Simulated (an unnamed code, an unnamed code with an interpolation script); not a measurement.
# From a coarse GW mesh to bands everywhere: ThCl4 (I4_1/amd)

Aim: the G0W0 bands of ThCl4 (I4_1/amd) along the symmetry lines, with the gap off the mesh.

Method: LDA, Wannier functions and G0W0, plane waves, PAW, in the unnamed code.

## Step 1: Starting point

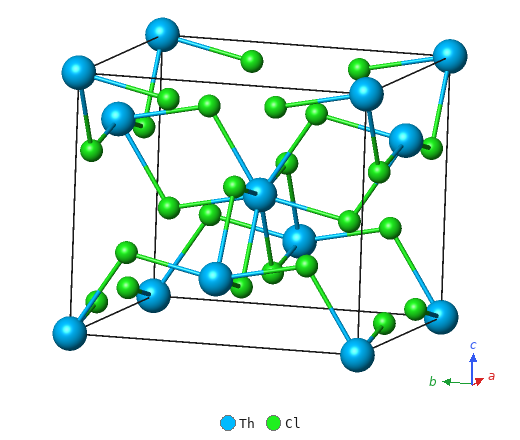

Start, viewed from a free direction; thorium blue, chlorine green. This picture shows the conventional cell, with its axes. Some periodic images of atoms are drawn too.

The cell and positions come from the Crystallography Open Database and are kept as given unless a step says otherwise. Spin-orbit coupling is left out unless a step names it.

## Step 2: LDA bands

The cheap functional maps the bands first; the places of the edges decide which points the dearer methods must see.

This step: DFT, LDA, plane waves, PAW; PAW set soft_1.

Input file input.yaml:

```yaml
crystal:
  lattice:
    - [-4.243, 4.243, 3.7325]
    - [4.243, -4.243, 3.7325]
    - [4.243, 4.243, -3.7325]
  atoms:
    - { symbol: Th, position: [0.75, 0.25, 0.5] }
    - { symbol: Th, position: [0.0, 0.0, 0.0] }
    - { symbol: Cl, position: [0.2375, 0.9242, 0.3133] }
    - { symbol: Cl, position: [0.6742, 0.8609, 0.1867] }
    - { symbol: Cl, position: [0.6109, 0.9242, 0.6867] }
    - { symbol: Cl, position: [0.6742, 0.4875, 0.8133] }
    - { symbol: Cl, position: [0.5125, 0.3258, 0.1867] }
    - { symbol: Cl, position: [0.0758, 0.7625, 0.6867] }
    - { symbol: Cl, position: [0.1391, 0.3258, 0.8133] }
    - { symbol: Cl, position: [0.0758, 0.3891, 0.3133] }
kpoints:
  mp_grid: { grid: [4, 4, 4] }
  band_path:
    path:
      - [[0.0, 0.0, 0.0], [0.0, 0.0, 0.5], [-0.5, 0.5, 0.5], [0.0, 0.0, 0.0], [0.44346107, 0.44346107, -0.44346107]]
      - [[-0.44346107, 0.55653893, 0.44346107], [-0.5, 0.5, 0.5]]
      - [[0.0, 0.0, 0.5], [0.25, 0.25, 0.25], [0.0, 0.5, 0.0], [0.0, 0.0, 0.0]]
    npoints: 10
hamiltonian:
  xc: lda
  pseudopotentials: { kind: paw, paw: { folder: soft_1 }, xc_functional: pbe }
scf:
  occupations: { method: fermi_dirac, width: 0.02 }
  n_extra_bands: 142
output:
  eigenvalues: true
  fatbands: true
  write_density: true
  write_potential: true
  elf: true
  volumetric_format: npy
```

Run with:

```console
$ dft run input.yaml --threads 8 --pin off --max-ram 18432MiB --backend cpu --events-out ev --progress --plain --runs-dir out
```

Numbers of over 12 decimals in the logs are rounded to 6 here.

What it wrote:

```text
Th: projections on atomic orbitals take those of the free atom [Xe 4f14 5d10] 5f0 6s2 6p6 6d2 7s2, of charge +0.00 (hamiltonian.pseudopotentials.projection_atoms); the dataset's partial waves leave at most 9.7e-5 of an orbital's norm unspanned inside its sphere
scf.n_extra_bands = 142 over 40 filled bands (N_el = 80.0): the run solves 182 bands
Engine: dft, x86_64-unknown-linux-gnu
Pseudopotentials: kind: paw
Pseudopotential: Th, paw, valence charge 12, recommended cutoff 420 eV (normal), soft_1/Th.paw
Pseudopotential: Cl, paw, valence charge 7, recommended cutoff 420 eV (normal), soft_1/Cl.paw
Functional definition: SPW92
  exchange = slater_x
  correlation = pw_c
Crystal: 10 atoms, lattice volume = 268.786 Å³
Basis set: ecut = 420 eV, 5225 PW (Γ)
Bands: 182, of which v1, the nominal top of the filled ones, is band 40 counted from 1 (39 counted from 0)
Symmetry: 16 space group operations
Space group: I41/amd (ITA 141), of the structure as read, at distance tolerance 6.5e-5 Å
k-points: 13 of 64
Non-local potential: Th, projectors of the file, l = 0: 3, l = 1: 2, l = 2: 2, l = 3: 3
Non-local potential: Cl, projectors of the file, l = 0: 2, l = 1: 2, l = 2: 1
PAW form: soft (Blöchl's): semilocal exchange-correlation on the pseudo side does not see the compensation charge
PAW frozen core: Th, regenerated for the run's functional, and the local potential with it (the file was generated under x = pbe(κ = 0.804, μ = 0.219515), c = pbe(β = 0.066725))
PAW frozen core: Cl, regenerated for the run's functional, and the local potential with it (the file was generated under x = pbe(κ = 0.804, μ = 0.219515), c = pbe(β = 0.066725))
PAW one-centre angular grid: Th, 590 points (default); XC on 64 Gauss nodes
PAW one-centre angular grid: Cl, 110 points (default); XC on 64 Gauss nodes
Initial density: superposition of atomic densities (chi_scale 0.1, normalization cell, long waves kept (reshape's long-wave potential 0.02 eV rms))
Initial wavefunctions: pseudopotential atomic-orbital guess
Functional: x = slater, c = lda
SCF iter   1: F=—  HF=-34134.778362 eV  |F-HF|=—  |Δ(HF+E_count)|=         —  Δρ=7.95e-2  dr2=5.54e1  ethr=3.10e-3  ⟨swp⟩=5.1  Hψ=10546  notcnv=0  defer=1281
preconditioner: auto → Resta (q_TF=auto, 2.229 Å⁻¹)  ε∞=1.6  [insulator: Δε(μ)=0.686 eV  Ē_g=24.612 eV  σ=0.020 eV  W_gap=1.00  n_scr=46 (ndim 8)  ℏωp=19.7 eV  f_vac=0.010  D(μ)=0.00/eV (n_scr^D=0)  ε∞_Penn≈1.6]
SCF iter   2: F=—  HF=-34135.110368 eV  |F-HF|=—  |Δ(HF+E_count)|=   3.32e-1  Δρ=5.49e-2  dr2=2.19e1  ethr=3.10e-3  ⟨swp⟩=2.1  Hψ=3398  notcnv=0  defer=1701
SCF iter   3: F=—  HF=-34128.743627 eV  |F-HF|=—  |Δ(HF+E_count)|=    6.37e0  Δρ=2.25e-2  dr2=3.04e0  ethr=3.10e-3  ⟨swp⟩=2.8  Hψ=4010  notcnv=0  defer=1774
SCF iter   4: F=—  HF=-34127.888281 eV  |F-HF|=—  |Δ(HF+E_count)|=   8.55e-1  Δρ=6.06e-3  dr2=1.25e-1  ethr=3.10e-3  ⟨swp⟩=3.2  Hψ=3819  notcnv=0  defer=1738
SCF iter   5: F=—  HF=-34127.853020 eV  |F-HF|=—  |Δ(HF+E_count)|=   3.53e-2  Δρ=1.82e-3  dr2=1.53e-2  ethr=1.57e-4  ⟨swp⟩=2.2  Hψ=1191  notcnv=0  defer=1736
SCF iter   6: F=—  HF=-34127.851839 eV  |F-HF|=—  |Δ(HF+E_count)|=   1.18e-3  Δρ=9.70e-4  dr2=6.48e-3  ethr=1.91e-5  ⟨swp⟩=2.1  Hψ=691  notcnv=0  defer=1736
SCF iter   7: F=—  HF=-34127.850349 eV  |F-HF|=—  |Δ(HF+E_count)|=   1.49e-3  Δρ=3.38e-4  dr2=8.27e-4  ethr=8.11e-6  ⟨swp⟩=2.6  Hψ=1143  notcnv=0  defer=1736
SCF iter   8: F=—  HF=-34127.850145 eV  |F-HF|=—  |Δ(HF+E_count)|=   2.04e-4  Δρ=7.62e-5  dr2=4.09e-5  ethr=1.03e-6  ⟨swp⟩=2.0  Hψ=1084  notcnv=0  defer=1736
SCF iter   9: F=—  HF=-34127.850394 eV  |F-HF|=—  |Δ(HF+E_count)|=   2.49e-4  Δρ=1.46e-5  dr2=1.42e-6  ethr=5.11e-8  ⟨swp⟩=1.1  Hψ=2274  notcnv=0  defer=1736
SCF iter  10: F=-34127.850393 eV  HF=-34127.850393 eV  |F-HF|=1.35e-8  |Δ(HF+E_count)|=   3.34e-7  Δρ=1.53e-6  dr2=1.55e-8  ethr=1.25e-10  ⟨swp⟩=12.5  Hψ=20307  notcnv=0
SCF 1 converged in 10 iterations: F = -34127.850393 eV  dr2 = 1.55e-8
[...]
NSCF: frozen V_eff on 83 k-points
SCF converged after 10 iterations
Free energy (F): -34127.850393 eV
Harris-Foulkes:  -34127.850393 eV  (|F-HF|=1.35e-8)
Internal energy: -34127.850393 eV  (E = F + TS)
E sigma→0 (E₀):  -34127.850393 eV
Fermi energy:    5.764733 eV
--- Per-component energies (eV) ---
  E_band       = -326.331759
  E_kinetic    = 1663.206910
  E_local      = -3066.999895  (includes V_loc(G=0)·N_el)
  E_nonlocal   = 566.978996
  E_hartree    = 964.631695
  E_xc         = -2035.337936
  E_vxc        = -1286.928610  (∫ρ·V_xc dr)
  E_paw        = -27977.725977  (= ΣΔE_a)
  E_vpaw       = -131.851437  (= ΣTr[D̂ρ^β])
  E_aug_tail   = 0.000917  (compensation charges beyond the density's cutoff)
  E_ewald      = -4244.610605
  E_core_change = 2.005502  (= ΣΔE_core)
  E_smearing   = -0.000000  (= −TS)
  E_closure    = -0.000000  (closes the sum)
  Σ components = -34127.850393   (vs F -34127.850393, Δ=0.00e0)
--- Band table (eV; the first three rows and the last of 13) ---
  k-point 0: bands = [... 36 lower, 3.5601, 3.5601, 3.5636, 3.9767, 7.6282, 7.6363, 7.6632, 7.9097, ... 138 higher]
  k-point 1: bands = [... 36 lower, 3.2017, 3.3966, 3.4465, 3.8655, 7.6479, 7.6751, 7.7012, 7.8244, ... 138 higher]
  k-point 2: bands = [... 36 lower, 3.0578, 3.0578, 3.6095, 3.6095, 7.7266, 7.7266, 7.7455, 7.7455, ... 138 higher]
  k-point 12: bands = [... 36 lower, 3.1727, 3.1727, 3.6786, 3.6786, 7.6295, 7.6295, 7.7036, 7.7036, ... 138 higher]
```

It took 25 s on 8 threads of INTEL XEON PLATINUM 8581C at 2.10GHz (Emerald Rapids), shared host; peak memory 3.1 GiB.

Numbers from this step:

```yaml
filled_bands: 40
gap: 3.626 eV
valence_top_at: Γ
conduction_bottom_at: k = (0.266, 0.266, -0.266)
least_direct_gap: 3.652 eV
```

The gap is indirect, with the least direct gap 0.03 eV higher.

The electronic bands at the labelled points (eV, zero at the top of the highest nominally filled band):

```
     point  band 37  band 38  band 39  band 40  band 41  band 42  band 43  band 44
         Γ    -0.42    -0.42    -0.41     0.00     3.65     3.66     3.69     3.93
         X    -0.92    -0.92    -0.37    -0.37     3.75     3.75     3.77     3.77
         M    -0.80    -0.80    -0.30    -0.30     3.65     3.65     3.73     3.73
         Γ    -0.42    -0.42    -0.41     0.00     3.65     3.66     3.69     3.93
         Z    -0.99    -0.65    -0.32    -0.32     3.66     3.66     3.69     3.75
jump to Z0    -0.99    -0.65    -0.32    -0.32     3.66     3.66     3.69     3.75
         M    -0.80    -0.80    -0.30    -0.30     3.65     3.65     3.73     3.73
 jump to X    -0.92    -0.92    -0.37    -0.37     3.75     3.75     3.77     3.77
         P    -0.59    -0.59    -0.46    -0.46     3.74     3.74     3.78     3.78
         N    -0.63    -0.59    -0.58    -0.47     3.67     3.67     3.71     3.76
         Γ    -0.42    -0.42    -0.41     0.00     3.65     3.66     3.69     3.93
```

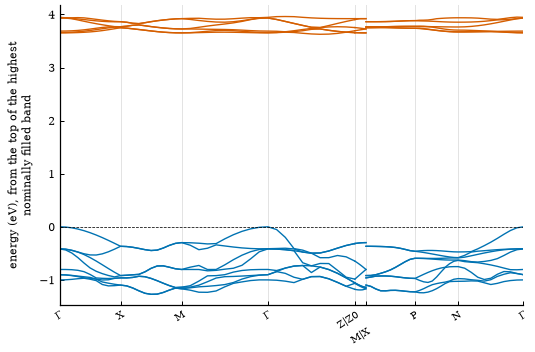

Electronic bands along the path; lines of filled and empty bands in two colours.

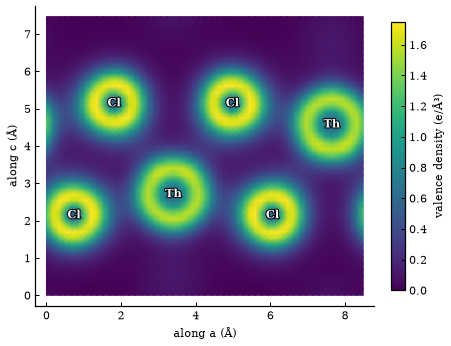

Valence density in the ac plane of the conventional cell at fractional y = 0.000, with atoms of Th and Cl within 0.2 Å of it. It is the smooth field of the valence electrons, not physical close to the nuclei. The map starts off the cell's origin, so that atoms lie inside it.

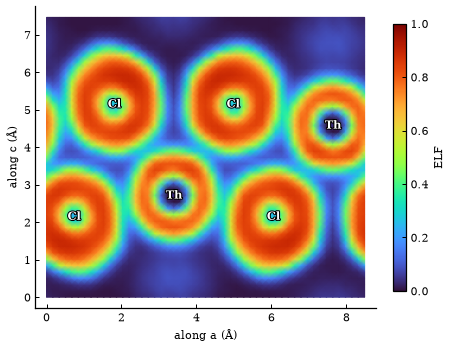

ELF in the ac plane of the conventional cell at fractional y = 0.000, with atoms of Th and Cl within 0.2 Å of it. It is the smooth field of the valence electrons, not physical close to the nuclei. The map starts off the cell's origin, so that atoms lie inside it.

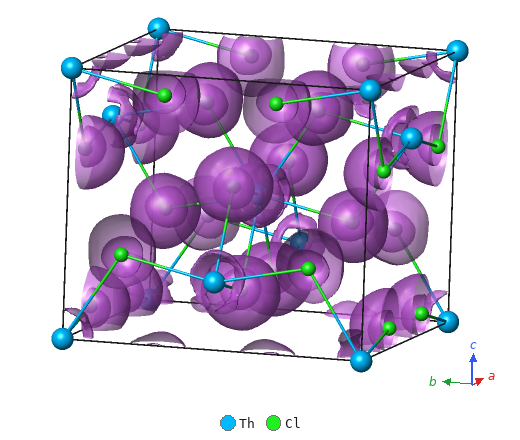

Surface of ELF = 0.81.

## Step 3: Wannier functions (Cl:3p Th:6d Th:5f) on 8×8×8

Localised functions give a small Hamiltonian that interpolates between mesh points at no cost.

This step: maximally localised Wannier functions, LDA, plane waves, PAW; PAW set soft_1.

input.yaml, the sections that differ from step 2:

```yaml
kpoints:
  mp_grid: { grid: [4, 4, 4] }
scf:
  occupations: { method: fixed }
  n_extra_bands: 142
output:
  wannier:
    kmesh: [8, 8, 8]
    projections:
      - { species: Cl, l: p, shell: 3 }
      - { species: Th, l: d, shell: 6 }
      - { species: Th, l: f, shell: 5 }
    minimise: true
    write_hr: true
    seedname: w
    conv_tol: 1.0e-06
    max_iter: 20000
    stability_check: false
    disentanglement:
      window: [-0.07, 13.17]
      frozen_window: [-0.07, 9.5]
      conv_tol: 1.0e-08
# crystal, hamiltonian: as in step 2
```

What it wrote:

```text
[...]
Crystal: 10 atoms, lattice volume = 268.786 Å³
Basis set: ecut = 420 eV, 5225 PW (Γ)
Bands: 182, of which v1, the nominal top of the filled ones, is band 40 counted from 1 (39 counted from 0)
Symmetry: 16 space group operations
[...]
k-points: 13 of 64
[...]
SCF iter   1: F=—  HF=-34134.778741 eV  |F-HF|=—  |Δ(HF+E_count)|=         —  Δρ=7.96e-2  dr2=5.56e1  ethr=3.10e-3  ⟨swp⟩=4.0  Hψ=8290  notcnv=0  defer=1695
[...]
SCF iter  10: F=-34127.850393 eV  HF=-34127.850393 eV  |F-HF|=7.50e-8  |Δ(HF+E_count)|=   2.60e-6  Δρ=3.57e-6  dr2=7.97e-8  ethr=1.25e-10  ⟨swp⟩=14.0  Hψ=21797  notcnv=0
SCF 1 converged in 10 iterations: F = -34127.850393 eV  dr2 = 7.97e-8
[...]
NSCF: frozen V_eff on 63 k-points
the Wannier pass solved 63 of the 512 points of its mesh, and has the states at the others by symmetry: states obtained by the crystal's operations at points that were solved too leave a residual of 9.03e-13 eV (read by the count's bands and the next), within 6.67e-6 eV
SCF converged after 10 iterations
Free energy (F): -34127.850393 eV
[...]
Internal energy: -34127.850393 eV  (E = F + TS)
E sigma→0 (E₀):  -34127.850393 eV
Fermi energy:    3.976733 eV
[...]
--- Band table (eV; the first three rows and the last of 13) ---
  k-point 0: bands = [... 36 lower, 3.5601, 3.5601, 3.5636, 3.9767, 7.6281, 7.6362, 7.6630, 7.9096, ... 138 higher]
  k-point 1: bands = [... 36 lower, 3.2017, 3.3967, 3.4465, 3.8655, 7.6478, 7.6749, 7.7010, 7.8243, ... 138 higher]
  k-point 2: bands = [... 36 lower, 3.0578, 3.0578, 3.6095, 3.6095, 7.7265, 7.7265, 7.7453, 7.7453, ... 138 higher]
  k-point 12: bands = [... 36 lower, 3.1727, 3.1727, 3.6786, 3.6786, 7.6294, 7.6294, 7.7035, 7.7035, ... 138 higher]
Wannier search: line search 1 of at most 20000: gauge-dependent spread (as the search counts it) 13.1334831 Å², largest recent change 5.1e-1 Å² against conv_tol 1.0e-6 Å², 0 stops escaped
[...]
```

The job ended after 15 min (8 threads; peak memory 10 GiB).

Numbers from this step:

```yaml
gauge_invariant_spread: 76.86 Å²
diagonal_spread: 0.01047 Å²
off_diagonal_spread: 7.299 Å²
total_spread: 84.17 Å²
least_projectability: 0.4703
localisation_steps: 11451
disentanglement_steps: 264
r_m_s_interpolation_error: 8.84e-5 eV
r_m_s_error_near_the_gap: 9.67e-5 eV
```

Near the gap the model misses directly solved bands by 0.1 meV r.m.s. and by 1 meV at most in the window tested. This tests the starting bands, not the corrections carried with them.

Wannier functions, by row, the first 40 of 48 rows:

```
function   x (Å)   y (Å)   z (Å)  spread (Å²)  nearest atom  distance (Å)
       1   4.243  -1.572   3.126         1.48           Cl3         0.042
       2   4.243  -1.584   3.173        1.265           Cl3         0.006
       3   4.243  -1.624   3.182        1.707           Cl3         0.043
       4   1.572       0   4.992        1.481           Cl4         0.042
       5   1.624       0   5.049        1.707           Cl4         0.043
       6   1.584       0   5.039        1.265           Cl4         0.006
       7   4.243   1.572   3.126        1.481           Cl5         0.042
       8   4.243   1.584   3.173        1.264           Cl5         0.006
       9   4.243   1.624   3.182        1.707           Cl5         0.043
      10   2.671   4.243    1.26         1.48           Cl6         0.042
      11   2.619   4.243   1.316        1.707           Cl6         0.043
      12   2.659   4.243   1.306        1.264           Cl6         0.006
      13       0   1.572   2.473        1.481           Cl7         0.042
      14       0   1.584   2.426        1.265           Cl7         0.006
      15       0   1.624   2.417        1.708           Cl7         0.043
      16   5.815       0   0.606         1.48           Cl8         0.042
      17   5.867       0    0.55        1.708           Cl8         0.043
      18   5.827       0    0.56        1.264           Cl8         0.006
      19   4.243   2.671   -1.26         1.48           Cl9         0.042
      20   4.243   2.659  -1.306        1.265           Cl9         0.006
      21   4.243   2.619  -1.316        1.707           Cl9         0.043
      22   2.671       0   0.606         1.48          Cl10         0.042
      23   2.619       0    0.55        1.707          Cl10         0.043
      24   2.659       0    0.56        1.265          Cl10         0.006
      25  -0.111   4.024   2.206        2.194           Th1         0.419
      26    0.25   4.112   1.544        2.195           Th1         0.429
      27    0.11    4.52   2.179        2.192           Th1         0.432
      28  -0.202   3.872   1.617        2.062           Th1          0.49
      29   0.355   4.536   1.982          1.8           Th1         0.475
      30  -0.215    0.11   0.341        2.194           Th2         0.418
      31   0.281  -0.111   0.311        2.192           Th2         0.433
      32  -0.134  -0.249  -0.323        2.195           Th2         0.429
      33  -0.373   0.201  -0.246        2.063           Th2          0.49
      34   0.294  -0.355   0.113        1.797           Th2         0.474
      35  -0.246   4.334   1.535        2.193           Th1         0.422
      36   0.343   4.049   2.146        2.078           Th1         0.483
      37   0.212   4.572   1.583        2.056           Th1         0.483
      38  -0.359   3.964   2.012        1.833           Th1         0.477
      39  -0.284   4.591   1.705        1.831           Th1         0.478
      40   0.288   3.881   1.766        1.799           Th1         0.473
```

Frozen up to 5.53 eV; above it the model need not follow the bands. Electronic bands along the path, in eV, zero at the valence-band top:

```
     point  band 37  band 38  band 39  band 40  band 41  band 42  band 43  band 44
         Γ    -0.42    -0.42    -0.41     0.00     3.65     3.66     3.69     3.93
         X    -0.92    -0.92    -0.37    -0.37     3.75     3.75     3.77     3.77
         M    -0.80    -0.80    -0.30    -0.30     3.65     3.65     3.73     3.73
         Γ    -0.42    -0.42    -0.41     0.00     3.65     3.66     3.69     3.93
         Z    -0.99    -0.65    -0.32    -0.32     3.66     3.66     3.69     3.75
jump to Z0    -0.99    -0.65    -0.32    -0.32     3.66     3.66     3.69     3.75
         M    -0.80    -0.80    -0.30    -0.30     3.65     3.65     3.73     3.73
 jump to X    -0.92    -0.92    -0.37    -0.37     3.75     3.75     3.77     3.77
         P    -0.59    -0.59    -0.46    -0.46     3.74     3.74     3.78     3.78
         N    -0.63    -0.59    -0.58    -0.47     3.67     3.67     3.70     3.76
         Γ    -0.42    -0.42    -0.41     0.00     3.65     3.66     3.69     3.93
```

The same for Kohn-Sham, solved directly:

(Unchanged from step 2.)

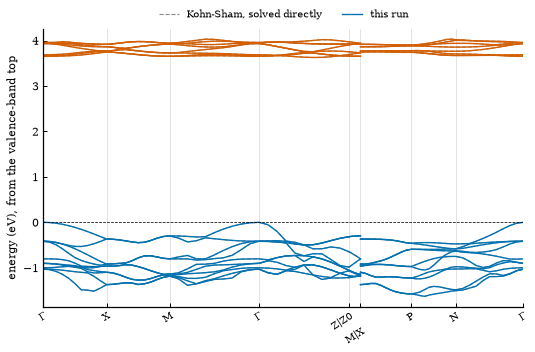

Electronic bands along the path; lines of filled and empty bands in two colours; dashed: Kohn-Sham, solved directly.

[end of part 1 of 2]

[Paths, hosts, dates, memory and timing lines, banners, echoed tables and standing remarks are left out of the program output.]

[Logs are printed without paths, hosts, clocks, repeated set-up lines and the standing remarks that a program may print on its own settings, such as how far it seeks lower states.]

[Runs of the session that timed out or met a known fault of the program may be left out.]

[Hosts, paths, dates, database ids (printed as entryN), source tags and the programs' standing remarks are cut or masked in the printed files.]
